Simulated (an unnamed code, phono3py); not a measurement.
## Phonon transport in Ge (Germanium, Fd-3m)

How well does the lattice of Germanium conduct heat?

Program: the unnamed code. Level of theory: DFT LDA, scalar-relativistic, plane waves, PAW. Results are calculated unless marked as measured.

Experimental background.

For Ge, diamond (bulk Ge, quoted experimental value), “Highly heterogeneous epitaxy of flexoelectric BaTiO3-δ membrane on Ge” (2022, pmc:9151678) quotes earlier work: lattice constant a (conventional cubic cell) 5.658 Å [literature experimental value quoted without reference in the paper's DFT methods].

“Defect-free high Sn-content GeSn on insulator grown by rapid melting growth” (2016, pmc:5150248) reports for Ge, diamond cubic, by micro-Raman, 488 nm excitation (bulk Ge reference, 300 K): Raman mode (Ge-Ge mode (zone-centre optical phonon)) 301 cm⁻¹ [Bulk Ge reference spectrum shown for comparison; peak given only to the nearest 1 cm-1.].

This is a report of a sequence of runs, with most program output left out.

## (1) Starting point

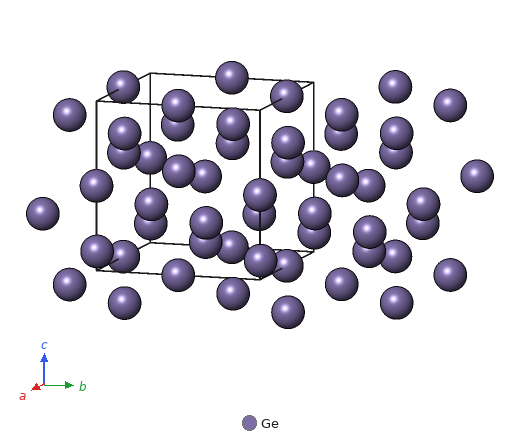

Start, viewed slightly off an axis; germanium purple. 2×2×1 cells are drawn. This picture shows the conventional cell, with its axes. Some periodic images of atoms are drawn too.

## (2) Probe on a coarse mesh

A cheap single point shows whether the cell is a metal or an insulator and how far it is from rest; that sets the k-mesh and the occupations of what follows.

Contents of input.yaml:

```yaml
crystal:
  lattice:
    - [0.0, 2.82891, 2.82891]
    - [2.82891, 0.0, 2.82891]
    - [2.82891, 2.82891, 0.0]
  atoms:
    - { symbol: Ge, position: [0.0, 0.0, 0.0] }
    - { symbol: Ge, position: [0.25, 0.25, 0.25] }
kpoints:
  mp_grid: { grid: [6, 6, 6] }
hamiltonian:
  xc: lda
scf:
  occupations: { method: gaussian, width: 0.1 }
output:
  forces: true
  stress: true
  eigenvalues: true
```

On the command line:

```bash
$ dft run input.yaml --threads 16 --pin off --max-ram 30720MiB --backend cpu --events-out ev --progress --plain --runs-dir out
```

Run time: 0.57 s. Hardware: 16 threads of Arm Neoverse N1, shared host; peak memory 0.32 GiB; 2.2 s of CPU time.

This step gave:

| Item | Value |
| --- | --- |
| pressure | -1.153 GPa |
| volume per atom | 22.64 Å³ |
| gap on the k-mesh | 0 eV |

The start is under -1.2 GPa at this level and looks like a metal on this mesh.

## (3) Relaxation

Phonons are second derivatives about a minimum, so cell and atoms are relaxed first, inside the symmetry of the start.

input.yaml, the sections that differ from step 2:

```yaml
kpoints:
  mp_grid: { grid: [14, 14, 14] }
output:
  forces: true
  stress: true
  eigenvalues: true
  write_density: true
  write_potential: true
  elf: true
  volumetric_format: npy
relax:
  adjacent_minimum: "off"
  f_tol: 0.005
  max_steps: 80
  cell: { stress_tol: 0.05 }
# crystal, hamiltonian, scf: as in step 2
```

It took 3.7 s on 16 threads; peak memory 0.5 GiB; 39 s of CPU time.

The steps of the relaxation:

| step | energy less that of the first step (eV) | largest force component (eV/Å) | pressure (GPa) | volume (Å³) |
| --- | --- | --- | --- | --- |
| 1 | 0.0000 | 0.0000 | -1.30 | 45.28 |
| 2 | -0.0035 | 0.0000 | -0.26 | 44.59 |
| 3 | -0.0037 | 0.0000 | 0.01 | 44.42 |
| 4* | -0.0035 | 0.0000 | 0.01 | 44.42 |

Relaxation steps marked * repeat the geometry before them on a plane-wave basis chosen anew for their cell, so energy and pressure can jump there.

The run keeps the 48 symmetry operations that it works with, so distortions that break them were not tested.

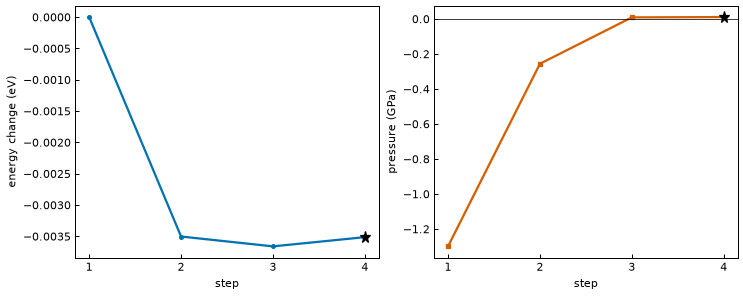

Energy and pressure along the relaxation. Stars mark steps on a basis chosen anew.

| conventional cell, symmetrised | before | after | change |
| --- | --- | --- | --- |
| a (Å) | 5.658 | 5.622 | -0.6 % |
| b (Å) | 5.658 | 5.622 | -0.6 % |
| c (Å) | 5.658 | 5.622 | -0.6 % |
| volume (Å³/atom) | 22.64 | 22.21 | -1.9 % |

Final coordinates:

```
Ge
1.0
     0.00000    2.81091    2.81091
     2.81091    0.00000    2.81091
     2.81091    2.81091    0.00000
Ge
2
Direct
  0.00000 0.00000 0.00000
  0.25000 0.25000 0.25000
```

This step gave:

| Quantity | Value |
| --- | --- |
| pressure | 0.01026 GPa |
| volume per atom | 22.21 Å³ |

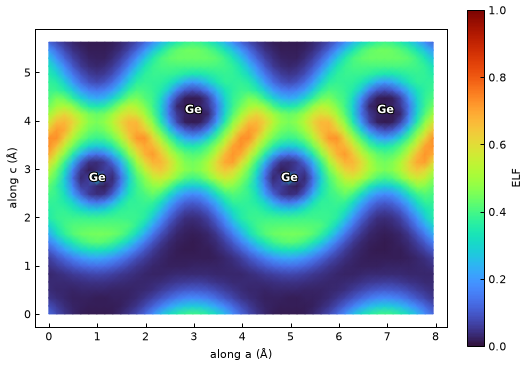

ELF in the ac plane of a cell with a along [110], b along [-110] and c along [001] of the cube at fractional y = 0.000, with atoms of Ge within 0.2 Å of it. It is the smooth field of the valence electrons, not physical close to the nuclei. The map starts off the cell's origin, so that atoms lie inside it.

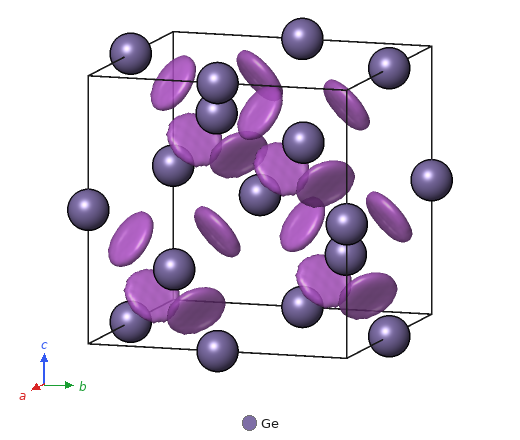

Surface of ELF = 0.65.

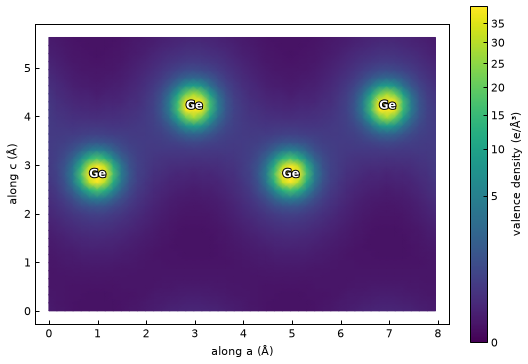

Valence density in the ac plane of a cell with a along [110], b along [-110] and c along [001] of the cube at fractional y = 0.000, with atoms of Ge within 0.2 Å of it. It is the smooth field of the valence electrons, not physical close to the nuclei. The map starts off the cell's origin, so that atoms lie inside it. The colour scale is stretched toward low values.

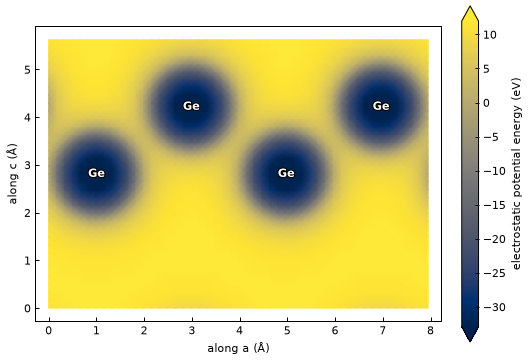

Electrostatic potential energy in the ac plane of a cell with a along [110], b along [-110] and c along [001] of the cube at fractional y = 0.000, with atoms of Ge within 0.2 Å of it. With pseudopotentials it is smooth inside the atoms' cores, unlike the true potential. The map starts off the cell's origin, so that atoms lie inside it.

The relaxation ends with a pressure of 0.01 GPa.

## (4) Relaxing to small residual forces and stress

The thresholds are tightened for a last relaxation ahead of the phonons, and where mesh or smearing change with them the cell follows.

Contents of input.yaml:

```yaml
crystal:
  lattice:
    - [0.0, 2.8109102545, 2.8109102545]
    - [2.8109102545, 0.0, 2.8109102545]
    - [2.8109102545, 2.8109102545, 0.0]
  atoms:
    - { symbol: Ge, position: [0.0, 0.0, 0.0] }
    - { symbol: Ge, position: [0.25, 0.25, 0.25] }
kpoints:
  mp_grid: { grid: [15, 15, 15] }
hamiltonian:
  xc: lda
scf:
  occupations: { method: methfessel_paxton, width: 0.2 }
output:
  forces: true
  stress: true
  eigenvalues: true
relax:
  adjacent_minimum: "off"
  f_tol: 0.001
  max_steps: 60
  cell: { stress_tol: 0.01 }
```

Run time: 3.7 s. Hardware: 16 threads; peak memory 0.5 GiB; 38 s of CPU time.

Little changed from the start: no atom moved by 0.005 Å and no cell edge by 0.1 %.

This step gave:

```
pressure : 0.002227 GPa
```

The residual pressure is 0.0022 GPa, small enough for phonons.

## (5) A faulty attempt

This input was changed on purpose, to see how the program answers.

Contents of input.yaml:

```yaml
crystal:
  lattice:
    - [0.0, 2.8110171274, 2.8110171274]
    - [2.8110171274, 0.0, 2.8110171274]
    - [2.8110171274, 2.8110171274, 0.0]
  atoms:
    - { symbol: Ge, position: [0.0, 0.0, 0.0] }
    - { symbol: Ge, position: [0.25, 0.25, 0.25] }
kpoints:
  mp_grid: { grid: [11, 11, 11] }
hamiltonian:
  xc: lda
scf:
  occupations: { method: methfessel_paxton, width: 0.2 }
  max_iter: 50
output:
  eigenvalues: true
phonons:
  supercell: [2, 2, 2]
  dielectric: false
  third_order: { supercell: [2, 2, 2], pair_cutoff: 2.584 }
  lattice_thermal_conductivity:
    qmesh: [9, 9, 9]
    temperatures: [300]
    isotope_mass_variance: [{ species: Ge, variance: 0.0005867 }]
```

The job ended after 0.05 s (16 threads; peak memory 0.031 GiB).

The input was rejected at the start.

The program's message: “Error: 6 input errors — fix all and re-run
  1. invalid value for `phonons.supercell`: axis 0: the count 2 must divide kpoints.mp_grid.grid dimension 11 — the displaced supercells solve the k-mesh fol …”

The fault put into the input: a k mesh that the supercell doesn't divide.

## (6) A cheap rung

A small supercell and a short cutoff cost little, and show how far such settings carry.

input.yaml, the sections that differ from step 5:

```yaml
kpoints:
  mp_grid: { grid: [12, 12, 12] }
scf:
  occupations: { method: methfessel_paxton, width: 0.2 }
phonons:
  method: fd
  qmesh: [4, 4, 4]
  temperatures: { t_max: 1000, t_step: 50 }
  qpath:
    path:
      - [[0.0, 0.0, 0.0], [0.5, 0.0, 0.5], [0.625, 0.25, 0.625]]
      - [[0.375, 0.375, 0.75], [0.0, 0.0, 0.0], [0.5, 0.5, 0.5], [0.5, 0.25, 0.75], [0.5, 0.0, 0.5]]
    npoints: 10
  third_order: { supercell: [2, 2, 2], pair_cutoff: 2.584 }
  lattice_thermal_conductivity:
    qmesh: [11, 11, 11]
    temperatures: [50.0, 100.0, 150.0, 200.0, 300.0, 400.0, 500.0, 600.0, 800.0, 1000.0]
    isotope_mass_variance: [{ species: Ge, variance: 0.0005867 }]
  dielectric: false
# crystal, hamiltonian, output: as in step 5
```

Elapsed: 20 min, on 16 threads; peak memory 6.7 GiB.

Numbers from this step:

- Γ frequencies: 0, 0, 0, 287.7, 287.7, 287.7 cm⁻¹ (negative: imaginary)
- lowest frequency on the path: 0 cm⁻¹
- zero-point energy: 0.06985 eV/cell
- point group: m-3m
- highest frequency: 289.6 cm⁻¹
- Debye temperature from the second moment: 383 K
- κ at 300 K (relaxation time): 34.15 W/m/K
- κ at 300 K (full solution): 34.46 W/m/K
- dipole term: none
- mean free path at half of κ: 142 nm
- share of κ above the three lowest branches: 0.065
- third-order blocks: 26
- periodic aliases dropped: 0
- largest relative sum-rule correction: 0.02451
- displaced cells, third order: 18

W/m/K. Kappa, by row:

| T (K) | RTA xx | RTA yy | RTA zz | full xx | full yy | full zz | coherence part xx | coherence part yy | coherence part zz | ending | iterations | least Ritz value |
| --- | --- | --- | --- | --- | --- | --- | --- | --- | --- | --- | --- | --- |
| 50 | 205.4 | 205.4 | 205.4 | 199.8 | 199.8 | 199.8 | 0.008517 | 0.008517 | 0.008517 | converged | 6 | 0.775 |
| 100 | 104.1 | 104.1 | 104.1 | 102.1 | 102.1 | 102.1 | 0.06008 | 0.06008 | 0.06008 | converged | 7 | 0.709 |
| 150 | 67.44 | 67.44 | 67.44 | 66.89 | 66.89 | 66.89 | 0.1005 | 0.1005 | 0.1005 | converged | 7 | 0.697 |
| 200 | 50.49 | 50.49 | 50.49 | 50.48 | 50.48 | 50.48 | 0.1228 | 0.1228 | 0.1228 | converged | 7 | 0.69 |
| 300 | 34.15 | 34.15 | 34.15 | 34.46 | 34.46 | 34.46 | 0.1408 | 0.1408 | 0.1408 | converged | 7 | 0.681 |
| 400 | 26.01 | 26.01 | 26.01 | 26.38 | 26.38 | 26.38 | 0.1448 | 0.1448 | 0.1448 | converged | 7 | 0.675 |
| 500 | 21.07 | 21.07 | 21.07 | 21.44 | 21.44 | 21.44 | 0.1443 | 0.1443 | 0.1443 | converged | 7 | 0.671 |
| 600 | 17.74 | 17.74 | 17.74 | 18.08 | 18.08 | 18.08 | 0.1426 | 0.1426 | 0.1426 | converged | 7 | 0.668 |
| 800 | 13.5 | 13.5 | 13.5 | 13.81 | 13.81 | 13.81 | 0.1391 | 0.1391 | 0.1391 | converged | 7 | 0.664 |
| 1000 | 10.92 | 10.92 | 10.92 | 11.18 | 11.18 | 11.18 | 0.1367 | 0.1367 | 0.1367 | converged | 7 | 0.661 |

This rung gives 34.1 W/(m K) at 300 K by relaxation time, but with 16 atoms, 1 neighbour distance inside the cutoff and a 11×11×11 mesh it is a test, not the conductivity of the crystal.

## (7) A first try at the third-order batch, third order supercell 3×3×3, pair cutoff 4.125 Å

This batch did not finish: the script that drives the runs cut it off, as soon as it could not fit the time left for it.

Edit input.yaml of step 6 so:

```diff
@@ -18,3 +18,3 @@
   method: fd
-  qmesh: [4, 4, 4]
+  qmesh: [6, 6, 6]
   temperatures: { t_max: 1000, t_step: 50 }
@@ -25,5 +25,5 @@
     npoints: 10
-  third_order: { supercell: [2, 2, 2], pair_cutoff: 2.584 }
+  third_order: { supercell: [3, 3, 3], pair_cutoff: 4.125 }
   lattice_thermal_conductivity:
-    qmesh: [11, 11, 11]
+    qmesh: [19, 19, 19]
     temperatures: [50.0, 100.0, 150.0, 200.0, 300.0, 400.0, 500.0, 600.0, 800.0, 1000.0]
```

Run time: 41 min. Hardware: 16 threads.

The run was cut off at the time limit after its SCF cycle had converged; no result of it is taken.

## (8) Outcome

| Property | Result |
| --- | --- |
| conductivity | not obtained on sound settings |

No conductivity was obtained: the third-order run did not finish in the time allowed.

Calculation against experiment:

| quantity | measured | LDA |
| --- | --- | --- |
| lattice constant a (Å) | 5.658 | 5.622 (-0.6 %) |
| Raman mode, Ge-Ge mode (zone-centre … (cm⁻¹) | 301 | 288 (-4.4 %) |

Measured values from pmc:9151678 (2022) and pmc:5150248 (2016).

Verdict: The lattice constant a is off by -0.6 %: good agreement. The Raman mode is off by -4.4 %: fair agreement. The grades are ours: good and fair within 0.7 and 1.5 % for the lattice constant a and 3 and 7 % for the Raman mode. Zero-point motion and thermal expansion (measured at up to 300 K) are not in the computed lattice constants and Raman mode.

[Logs are printed without paths, hosts, clocks, repeated set-up lines and the standing remarks that a program may print on its own settings, such as how far it seeks lower states.]

[Hosts, paths, dates, database ids (printed as entryN), source tags and the programs' standing remarks are cut or masked in the printed files.]

[A step with changed settings may run another functional than the one named; its input shows which.]

[Pressures of single members of a volume series are the stress at the run's cutoff; with an incomplete basis they can lie off −dE/dV of the same runs, and they are not shown converged.]
